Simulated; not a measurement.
## The valence band of MoTe2 as photoemission sees it

Aim: the valence spectrum of MoTe2 from He I to hard X-rays, and which orbitals make each feature.

Calculated with an electronic-structure code; DFT, PBEsol, plane-wave PAW, default files, scalar-relativistic, in the first sound run; inputs show where later runs differ.

**What experiment says.**

For MoTe2, 2H (alpha) (um-thick flakes cleaved in ultrahigh vacuum, 77 K), “Surface transport and band gap structure of exfoliated 2H-MoTe2 crystals” (2014, arxiv:1407.1219) gives, by scanning tunneling spectroscopy: band gap (smallest (indirect) quasiparticle gap from STS band onsets) 0.96 ± 0.02 eV [Surface tunneling gap from averaged dI/dV curve, with band onsets linearly extrapolated …].

Report form: the programs' logs are mostly left out.

### Step 1. The starting structure

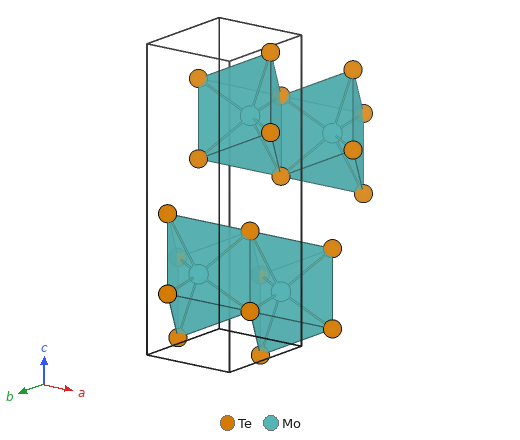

Start, viewed from a free direction; tellurium orange, molybdenum teal. 2×1×1 cells are drawn. Some periodic images of atoms are drawn too.

### Step 2. Self-consistent run, DOS and bands

First the ground state, then the DOS by atom and shell, which the cross sections turn into spectra. The DOS is taken on a denser mesh than the density.

Input file input.yaml:

```yaml
crystal:
  lattice:
    - [3.5182, 0.0, 0.0]
    - [-1.7591, 3.0468505756, 0.0]
    - [0.0, 0.0, 13.9736]
  atoms:
    - { symbol: Te, position: [0.6666666667, 0.3333333333, 0.379] }
    - { symbol: Te, position: [0.3333333333, 0.6666666667, 0.879] }
    - { symbol: Te, position: [0.6666666667, 0.3333333333, 0.121] }
    - { symbol: Te, position: [0.3333333333, 0.6666666667, 0.621] }
    - { symbol: Mo, position: [0.6666666667, 0.3333333333, 0.75] }
    - { symbol: Mo, position: [0.3333333333, 0.6666666667, 0.25] }
kpoints:
  mp_grid: { grid: [12, 12, 2] }
  band_path:
    path:
      - [[0.0, 0.0, 0.0], [0.5, 0.0, 0.0], [0.333333, 0.333333, 0.0], [0.0, 0.0, 0.0], [0.0, 0.0, 0.5], [0.5, 0.0, 0.5], [0.333333, 0.333333, 0.5], [0.0, 0.0, 0.5]]
      - [[0.5, 0.0, 0.5], [0.5, 0.0, 0.0]]
      - [[0.333333, 0.333333, 0.5], [0.333333, 0.333333, 0.0]]
    npoints: 10
scf:
  occupations: { method: fermi_dirac, width: 0.02 }
  n_extra_bands: 16
hamiltonian:
  xc: pbesol
  pseudopotentials: { kind: paw }
output:
  forces: true
  stress: true
  dos:
    projected: true
    de: 0.05
    e_range: [-30, 12]
    nscf_kmesh: { grid: [18, 18, 4] }
  fatbands: true
```

The run is started by

```bash
$ dft run input.yaml --threads 4 --pin off --max-ram 8192MiB --backend cpu --events-out ev --progress --plain --runs-dir out
```

Wall time 26 s (4 threads of Arm Neoverse V2, shared host); peak memory 0.8 GiB.

Numbers from this step:

* free energy: -37402.7092 eV
* Fermi energy: 12.68 eV
* symmetry operations: 24
* pressure: -1.104 GPa
* gap on the k-mesh: 0.7370 eV
* zero of energy: valence-band maximum
* share of occupied states in no projected shell: 0.011 of the occupied states in the window
* gap on the path: 0.6851 eV
* least direct gap on the path: 1.038 eV
* valence top on path: 0 eV

Electronic bands along the path, in eV, zero at the valence-band maximum; v1 is the highest filled band, c1 the lowest empty one:

| point | v4 | v3 | v2 | v1 | c1 | c2 | c3 | c4 |
| --- | --- | --- | --- | --- | --- | --- | --- | --- |
| Γ | -1.02 | -1.02 | -0.32 | 0.00 | 2.90 | 2.90 | 3.04 | 3.04 |
| M | -1.03 | -0.97 | -0.60 | -0.31 | 1.26 | 1.32 | 1.44 | 1.78 |
| K | -1.83 | -1.83 | -0.32 | -0.08 | 0.96 | 0.96 | 1.13 | 2.17 |
| Γ | -1.02 | -1.02 | -0.32 | 0.00 | 2.90 | 2.90 | 3.04 | 3.04 |
| A | -1.03 | -1.03 | -0.08 | -0.08 | 2.94 | 2.94 | 2.94 | 2.94 |
| L | -0.98 | -0.98 | -0.46 | -0.46 | 1.29 | 1.29 | 1.63 | 1.63 |
| H | -1.99 | -1.99 | -0.22 | -0.22 | 0.97 | 0.97 | 1.61 | 1.61 |
| A | -1.03 | -1.03 | -0.08 | -0.08 | 2.94 | 2.94 | 2.94 | 2.94 |
| jump to L | -0.98 | -0.98 | -0.46 | -0.46 | 1.29 | 1.29 | 1.63 | 1.63 |
| M | -1.03 | -0.97 | -0.60 | -0.31 | 1.26 | 1.32 | 1.44 | 1.78 |
| jump to H | -1.99 | -1.99 | -0.22 | -0.22 | 0.97 | 0.97 | 1.61 | 1.61 |
| K | -1.83 | -1.83 | -0.32 | -0.08 | 0.96 | 0.96 | 1.13 | 2.17 |

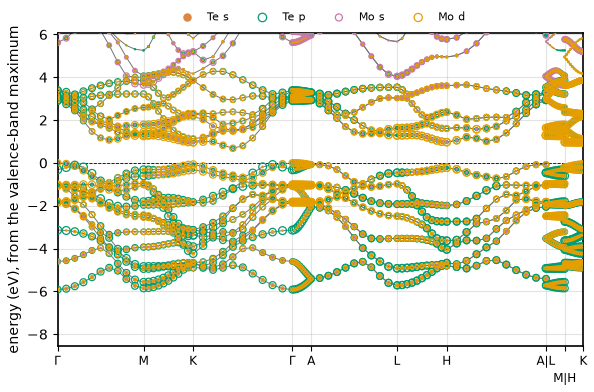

Electronic bands along the path; dots are coloured as in the legend, and their area grows with the weight.

The DOS has structure finer than the step of the table below, so its rows give means over 2 eV, whole bins alone (the curve runs from -14.5 to 6.86 eV). Peaks (eV: height): total -4.8: 8.33, -1.6: 8.40, -1.4: 9.20, 1.6: 11.2; Te 5p -4.8: 6.04, -1.8: 4.67, -1.4: 4.45, 3.2: 3.97; Mo 4d -1.4: 4.38, -1.0: 4.72, -0.5: 4.24, 1.6: 7.88; Te 5s -10.6: 5.76; Mo 5s -12.6: 0.352, 1.6: 0.336, 5.0: 0.620, 6.6: 0.646.

* holds the states left over by the projection beside any projected weight of its own. Table of DOS by E, zero at the valence-band maximum; means over each step; values in states/eV/cell:

| E (eV) | total | Te 5p | Mo 4d | Te 5s | Mo 5s | Mo 5p* | Te 4d |
| --- | --- | --- | --- | --- | --- | --- | --- |
| -12 | 2.14 | 0.126 | 0.0870 | 1.65 | 0.263 | 0.0143 | 2.0e-4 |
| -10 | 1.85 | 0.0521 | 0.210 | 1.56 | 0.0246 | 0.0103 | 2.0e-4 |
| -8 | 0 | 0 | 0 | 0 | 0 | 0 | 0 |
| -6 | 0.938 | 0.675 | 0.156 | 0.0247 | 0.0730 | 0.00962 | 3.6e-4 |
| -4 | 4.73 | 3.12 | 1.22 | 0.191 | 0.134 | 0.0652 | 0.00224 |
| -2 | 6.18 | 3.21 | 2.66 | 0.141 | 0.0459 | 0.124 | 0.00343 |
| 0 | 2.35 | 0.910 | 1.32 | 0.0393 | 0.0228 | 0.0502 | 7.5e-4 |
| 2 | 5.68 | 2.02 | 3.22 | 0.130 | 0.0740 | 0.236 | 0.00224 |
| 4 | 2.85 | 1.20 | 0.837 | 0.0836 | 0.312 | 0.426 | 0.00106 |

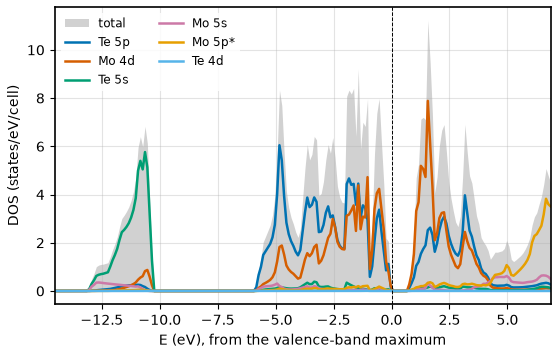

DOS against E.

Sums over each group's atoms; a table of it gives point samples, which can step over narrow peaks. The DOS of the group by E, zero at the valence-band maximum; values in states/eV:

| E (eV) | Te1: Te 5p | Mo5: Mo 4d | Te1: Te 5s | Mo5: Mo 5s | Te1: Te 4d |
| --- | --- | --- | --- | --- | --- |
| -14 | 0 | 0 | 0 | 0 | 0 |
| -12 | 0.112 | 0.0359 | 1.35 | 0.281 | 1.4e-4 |
| -10 | 0 | 0 | 0 | 0 | 0 |
| -8 | 0 | 0 | 0 | 0 | 0 |
| -6 | 0.0330 | 0.00633 | 0.00125 | 0.00402 | 9.2e-6 |
| -4 | 1.78 | 0.635 | 0.140 | 0.101 | 0.00123 |
| -2 | 2.95 | 2.33 | 0.173 | 0.0368 | 0.00290 |
| 0 | 0.369 | 0.296 | 0.0265 | 0.00457 | 1.8e-4 |
| 2 | 2.19 | 2.62 | 0.137 | 0.0490 | 0.00228 |
| 4 | 0.757 | 0.611 | 0.0821 | 0.287 | 6.4e-4 |
| 6 | 0.193 | 0.0597 | 0.0652 | 0.384 | 4.0e-4 |

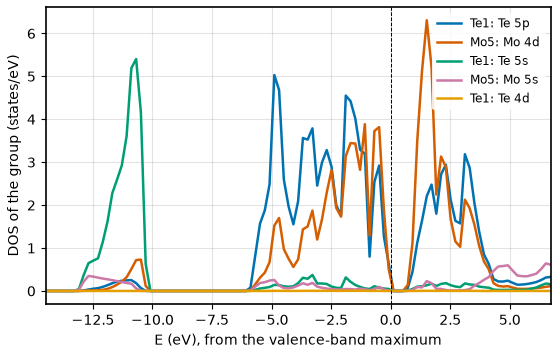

DOS of the group, plotted against E.

This run's widths, added to any smearing of the DOS itself: Gaussian 0.6 eV, Lorentzian 0.1 eV plus 0.08 an eV of depth. The intensity by binding energy, zero at the valence-band maximum; values in % of the maximum within 13 eV:

| binding energy (eV) | 21.2 eV | 40.8 eV | 1486.7 eV | 5414.7 eV |
| --- | --- | --- | --- | --- |
| 0 | 25.7 | 28.2 | 24.9 | 17.7 |
| 2 | 84.9 | 83.4 | 86.0 | 69.4 |
| 4 | 47.7 | 36.9 | 53.9 | 53.7 |
| 6 | 9.59 | 6.61 | 11.8 | 12.9 |
| 8 | 1.34 | 1.36 | 3.77 | 5.61 |
| 10 | 3.42 | 5.90 | 25.3 | 42.9 |
| 12 | - | 4.97 | 32.0 | 56.4 |
| 14 | - | 0.716 | 3.99 | 6.92 |

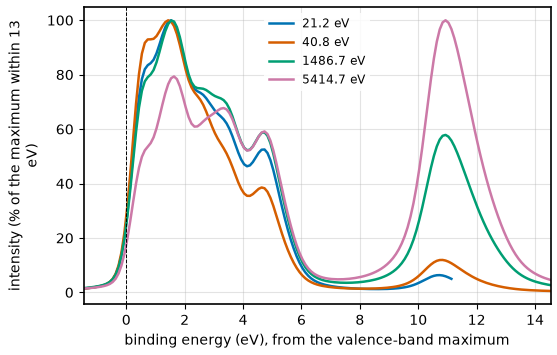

Intensity against binding energy.

Maxima picked by a test of local sharpness, so broad peaks and shoulders can be missing; peaks within 0.45 eV of a curve's cut are left out. Valence peaks, by row:

| photon energy (eV) | binding energy (eV) | height (% of the maximum within 13 eV) | main shell | its share (%) |
| --- | --- | --- | --- | --- |
| 21.2 | 10.71 | 6.349 | Mo 4d | 78.13 |
| 21.2 | 4.71 | 52.64 | Te 5p | 63.34 |
| 21.2 | 1.51 | 100 | Mo 4d | 58.63 |
| 40.8 | 10.81 | 11.94 | Mo 4d | 68.12 |
| 40.8 | 4.66 | 38.58 | Mo 4d | 75.31 |
| 40.8 | 1.46 | 100 | Mo 4d | 88.41 |
| 1487 | 10.91 | 57.9 | Te 5s | 88.19 |
| 1487 | 4.71 | 58.92 | Te 5p | 68.01 |
| 1487 | 1.56 | 100 | Te 5p | 49.99 |
| 5415 | 10.91 | 100 | Te 5s | 95.46 |
| 5415 | 4.71 | 59.19 | Te 5p | 83.09 |
| 5415 | 3.31 | 67.74 | Te 5p | 76.2 |
| 5415 | 1.61 | 79.38 | Te 5p | 77.58 |

Shapes are the site's partial DOS without matrix elements, which overweights lines from ligand s bands. The intensity, Mo L-beta2 by emission energy less the core level's binding energy, zero at the valence-band maximum; read off at these points:

| emission energy less the core level's binding energy (eV) | intensity, Mo L-beta2 (% of the unpolarised maximum) |
| --- | --- |
| -14.0 | 2.49 |
| -13.0 | 3.77 |
| -12.0 | 6.27 |
| -11.0 | 9.26 |
| -10.0 | 8.52 |
| -9.0 | 6.95 |
| -8.0 | 7.66 |
| -7.0 | 11.0 |
| -6.0 | 19.8 |
| -5.0 | 36.9 |
| -4.0 | 53.5 |
| -3.0 | 74.8 |
| -2.0 | 95.1 |
| -1.4 | 99.9 |
| -1.0 | 95.8 |
| 0.0 | 56.7 |
| 1.0 | 23.5 |

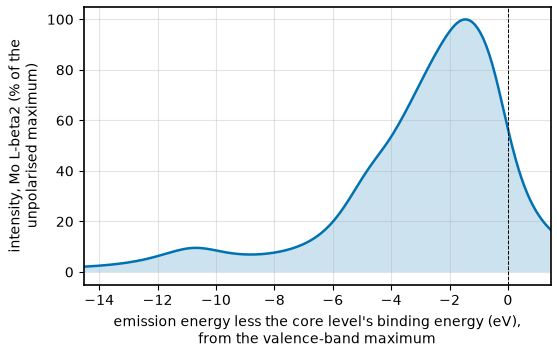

Intensity, Mo L-beta2 against emission energy less the core level's binding energy.

Sums over each group's atoms; left-over states aren't shared out by site. Site centres, by row:

| group | element | shell | occupied states | centre of occupied part (eV) | centre up to the window's top (eV) |
| --- | --- | --- | --- | --- | --- |
| Te1 | Te | 5s | 7.2 | -10.29 | -9.225 |
| Te1 | Te | 5p | 16.09 | -3.106 | -1.327 |
| Te1 | Te | 4d | 0.01415 | -3.148 | -1.026 |
| Mo5 | Mo | 5s | 1.127 | -8.011 | -0.2252 |
| Mo5 | Mo | 4d | 11.04 | -2.641 | -0.5494 |

Window up to 6.9 eV. Shell moments, by row:

| element | shell | occupied states an atom | centre of occupied part (eV) | rms width of occupied part (eV) | centre up to the window's top (eV) | rms width up to the window's top (eV) |
| --- | --- | --- | --- | --- | --- | --- |
| Te | 5s | 1.8 | -10.29 | 2.649 | -9.225 | 4.513 |
| Te | 5p | 4.022 | -3.106 | 1.948 | -1.327 | 3.227 |
| Mo | 5s | 0.5638 | -8.011 | 4.243 | -0.2252 | 7.028 |
| Mo | 5p* | 0.2656 | -3.12 | 2.913 | 4.72 | 3.032 |
| Mo | 4d | 5.52 | -2.641 | 2.383 | -0.5494 | 3.051 |

Shapes are the site's partial DOS without matrix elements, which overweights lines from ligand s bands. Emission peaks, by row:

| line | energy (eV) | height (%) |
| --- | --- | --- |
| Mo L-beta2 | -1.46 | 100 |

The broadened DOS, unweighted empty DOS by E, zero at the valence-band maximum; read off at these points:

| E (eV) | broadened DOS, unweighted empty DOS (states/eV/cell) |
| --- | --- |
| -0.50 | 0 |
| 0.00 | 0.00215 |
| 0.50 | 0.294 |
| 1.00 | 3.42 |
| 1.50 | 7.41 |
| 1.56 | 7.52 |
| 2.00 | 6.19 |
| 2.50 | 4.62 |
| 3.00 | 4.22 |
| 3.26 | 4.67 |
| 3.50 | 4.09 |
| 4.00 | 2.17 |
| 4.50 | 1.62 |
| 5.00 | 1.65 |
| 5.50 | 1.54 |
| 6.00 | 2.50 |

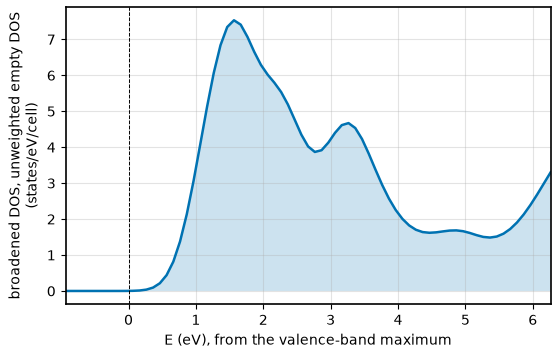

Broadened DOS, unweighted empty DOS, plotted against E.

Recipe: projected DOS times atomic cross section and asymmetry factor (linear light, 10° from the polarisation), occupied states only, Fermi edge at 300 K, a Lorentzian width of 0.1 eV growing by 0.08 eV per eV of binding energy, and a resolution of 0.6 eV. Curves are cut 10 eV under the photon energy, above any shell that the free atom's threshold puts out of reach, or at the lower edge of the window: 11.2 eV at 21.2 eV, 14.6 eV at 40.8 eV, 14.6 eV at 1486.7 eV and 14.6 eV at 5414.7 eV. A star in tables and legends marks shells that hold the states left over by the projection (1.1 % of the filled ones), a stand-in for orbitals that the files don't project on. Matrix elements of the solid and inelastic losses aren't modelled, nor non-dipole terms, which matter above 3 keV.

Share of each shell in the spectrum's area (%), by photon energy:

| shell | 21.2 eV | 40.8 eV | 1486.7 eV | 5414.7 eV |
| --- | --- | --- | --- | --- |
| Te 5s | 0.2 | 2.5 | 26.8 | 45.8 |
| Te 5p | 46.2 | 13.4 | 40.8 | 45.8 |
| Mo 5s | 0.0 | 0.2 | 1.1 | 1.7 |
| Mo 4d | 53.5 | 83.8 | 30.9 | 6.5 |

Cross sections used, in Mb an electron:

| shell | 21.2 eV | 40.8 eV | 1486.7 eV | 5414.7 eV |
| --- | --- | --- | --- | --- |
| Te 5s | 0.034 | 0.053 | 8.4e-4 | 7.4e-5 |
| Te 5p | 1.4 | 0.15 | 6.2e-4 | 3.9e-5 |
| Mo 5s | 0.022 | 0.027 | 2.2e-4 | 1.8e-5 |
| Mo 4d | 5.0 | 1.6 | 8.4e-4 | 1.1e-5 |

At this level the gap is 0.69 eV on the path.

### Step 3. With spin–orbit coupling

This step: DFT, PBEsol, plane-wave PAW, default files, with spin-orbit coupling.

Spin–orbit coupling splits and shifts levels of heavy atoms, so the bands are solved again with spinors.

input.yaml: that of step 2 with these lines changed.

```diff
@@ -22,6 +22,6 @@
   occupations: { method: fermi_dirac, width: 0.02 }
-  n_extra_bands: 16
+  n_extra_bands: 32
 hamiltonian:
   xc: pbesol
-  pseudopotentials: { kind: paw }
+  pseudopotentials: { kind: paw_fr }
 output:
@@ -34,2 +34,6 @@
     nscf_kmesh: { grid: [18, 18, 4] }
+    method: { smearing: { sigma: 0.08, scheme: gaussian } }
   fatbands: true
+magnetization:
+  noncollinear: true
+  spin_orbit: true
```

Wall time 8 min (4 threads); peak memory 2.5 GiB.

Numbers from this step:

```
free energy                                    : -37415.6009 eV
Fermi energy                                   : 12.69 eV
pressure                                       : -1.024 GPa
gap on the k-mesh                              : 0.7204 eV
share of occupied states in no projected shell : 0.0111 of the occupied states in the window
gap on the path                                : 0.6701 eV
least direct gap on the path                   : 0.9726 eV
```

The electronic bands at the labelled points (eV, zero at the valence-band maximum; v1 is the highest filled band, c1 the lowest empty one):

| point | v4 | v3 | v2 | v1 | c1 | c2 | c3 | c4 |
| --- | --- | --- | --- | --- | --- | --- | --- | --- |
| Γ | -0.38 | -0.38 | 0.00 | 0.00 | 2.54 | 2.54 | 2.67 | 2.67 |
| M | -0.59 | -0.59 | -0.33 | -0.33 | 1.23 | 1.23 | 1.29 | 1.29 |
| K | -0.38 | -0.38 | -0.05 | -0.05 | 0.92 | 0.92 | 0.94 | 0.94 |
| Γ | -0.38 | -0.38 | 0.00 | 0.00 | 2.54 | 2.54 | 2.67 | 2.67 |
| A | -0.10 | -0.10 | -0.10 | -0.10 | 2.58 | 2.58 | 2.58 | 2.58 |
| L | -0.46 | -0.46 | -0.46 | -0.46 | 1.26 | 1.26 | 1.26 | 1.26 |
| H | -0.34 | -0.34 | -0.14 | -0.14 | 0.93 | 0.93 | 0.96 | 0.96 |
| A | -0.10 | -0.10 | -0.10 | -0.10 | 2.58 | 2.58 | 2.58 | 2.58 |
| jump to L | -0.46 | -0.46 | -0.46 | -0.46 | 1.26 | 1.26 | 1.26 | 1.26 |
| M | -0.59 | -0.59 | -0.33 | -0.33 | 1.23 | 1.23 | 1.29 | 1.29 |
| jump to H | -0.34 | -0.34 | -0.14 | -0.14 | 0.93 | 0.93 | 0.96 | 0.96 |
| K | -0.38 | -0.38 | -0.05 | -0.05 | 0.92 | 0.92 | 0.94 | 0.94 |

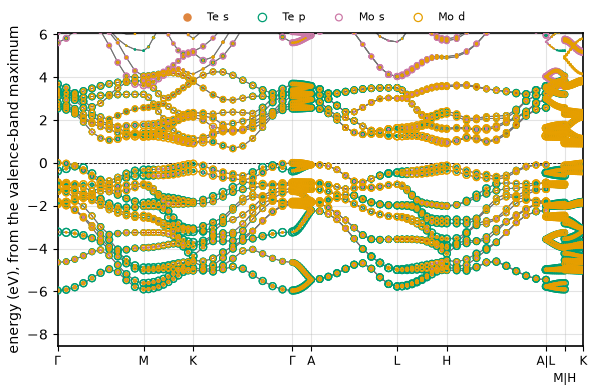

Electronic bands along the path; dots are coloured as in the legend, and their area grows with the weight.

The DOS has structure finer than the step of the table below, so its rows give means over 2 eV, whole bins alone (the curve runs from -14.7 to 6.91 eV). Peaks (eV: height): total -4.9: 7.79, -1.6: 9.08, -0.6: 7.69, 1.5: 10.1; Te 5p -4.9: 5.62, -3.6: 3.83, -3.3: 3.82, -1.6: 4.71; Mo 4d -2.5: 2.89, -1.6: 3.94, -0.6: 4.13, 1.5: 6.95; Te 5s -10.6: 5.42; Mo 5s 4.6: 0.652, 4.9: 0.614, 6.3: 0.616, 6.7: 0.627.

* holds the states left over by the projection beside any projected weight of its own. The DOS by E, zero at the valence-band maximum; means over each step; values in states/eV/cell:

| E (eV) | total | Te 5p | Mo 4d | Te 5s | Mo 5s | Mo 5p* | Te 4d |
| --- | --- | --- | --- | --- | --- | --- | --- |
| -12 | 2.15 | 0.128 | 0.0880 | 1.65 | 0.262 | 0.0144 | 2.0e-4 |
| -10 | 1.84 | 0.0512 | 0.210 | 1.54 | 0.0236 | 0.0103 | 2.0e-4 |
| -8 | 0 | 0 | 0 | 0 | 0 | 0 | 0 |
| -6 | 1.15 | 0.827 | 0.197 | 0.0287 | 0.0813 | 0.0116 | 4.4e-4 |
| -4 | 4.61 | 3.04 | 1.18 | 0.190 | 0.124 | 0.0643 | 0.00219 |
| -2 | 6.06 | 3.12 | 2.64 | 0.137 | 0.0468 | 0.121 | 0.00339 |
| 0 | 2.45 | 0.948 | 1.38 | 0.0419 | 0.0234 | 0.0545 | 8.2e-4 |
| 2 | 5.63 | 1.99 | 3.19 | 0.132 | 0.0731 | 0.235 | 0.00224 |
| 4 | 2.87 | 1.21 | 0.821 | 0.0838 | 0.324 | 0.437 | 0.00107 |

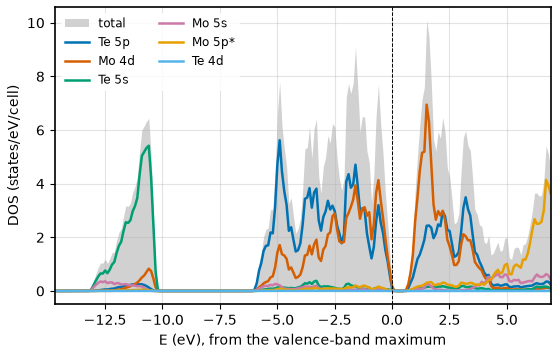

DOS, plotted against E.

Maxima picked by a test of local sharpness, so broad peaks and shoulders can be missing; peaks within 0.45 eV of a curve's cut are left out. Valence peaks, by row:

| photon energy (eV) | binding energy (eV) | height (% of the maximum within 13 eV) | main shell | its share (%) |
| --- | --- | --- | --- | --- |
| 21.2 | 10.72 | 6.611 | Mo 4d | 78.38 |
| 21.2 | 4.818 | 53.69 | Te 5p | 65.05 |
| 21.2 | 3.368 | 61.18 | Te 5p | 55.82 |
| 21.2 | 2.568 | 72.54 | Mo 4d | 56.19 |
| 21.2 | 1.618 | 100 | Mo 4d | 57.98 |
| 21.2 | 0.6183 | 87.68 | Mo 4d | 68.41 |
| 100 | 10.87 | 100 | Te 5s | 97.19 |
| 100 | 4.818 | 26.81 | Te 5p | 67.22 |
| 100 | 3.468 | 32.28 | Te 5p | 55.02 |
| 100 | 1.718 | 34.71 | Te 5p | 62.4 |
| 100 | 0.5683 | 23.84 | Te 5p | 60.05 |
| 1487 | 10.87 | 58.41 | Te 5s | 88.29 |
| 1487 | 4.818 | 60.01 | Te 5p | 69.37 |
| 1487 | 3.418 | 68.31 | Te 5p | 59.96 |
| 1487 | 2.618 | 73.76 | Te 5p | 51.9 |
| 1487 | 1.618 | 100 | Te 5p | 49.91 |
| 1487 | 0.6183 | 82.99 | Mo 4d | 57.2 |
| 5950 | 10.87 | 100 | Te 5s | 95.94 |
| 5950 | 4.818 | 57.14 | Te 5p | 84.2 |
| 5950 | 3.468 | 62.48 | Te 5p | 75.89 |
| 5950 | 2.718 | 57.37 | Te 5p | 78.16 |
| 5950 | 1.668 | 73.95 | Te 5p | 78.42 |
| 5950 | 0.5683 | 51.54 | Te 5p | 74.17 |

Spectra as before, but with a recipe of its own (widths, and in some runs the light), which changes peak heights and what is resolved: Gaussian 0.3 eV, Lorentzian 0.05 eV plus 0.08 times the binding energy, linear light, analyser at 0°, Fermi edge at 300 K; some photon energies differ too.

The two runs compared:

| quantity | this run | base run | difference |
| --- | --- | --- | --- |
| gap on the path (eV) | 0.6701 | 0.6851 | -0.0150 |
| least direct gap on the path (eV) | 0.9726 | 1.038 | -0.0654 |
| gap on the k-mesh (eV) | 0.72042 | 0.73700 | -0.0166 |

The two runs differ clearly in the least direct gap on the path: 0.973 eV against 1.04 eV.

[end of part 1 of 3]

[Logs are printed without paths, hosts, clocks, repeated set-up lines and the standing remarks that a program may print on its own settings, such as how far it seeks lower states.]

[Hosts, paths, dates, database ids (printed as entryN), source tags and the programs' standing remarks are cut or masked in the printed files.]

[Maps of the electrostatic potential energy from the program leave out the sawtooth potential of an applied field or a dipole correction, so their vacuum need not be flat; work functions include it.]

[Peak lists hold at most the 14 tallest peaks of each spectrum; further lines can be left out.]
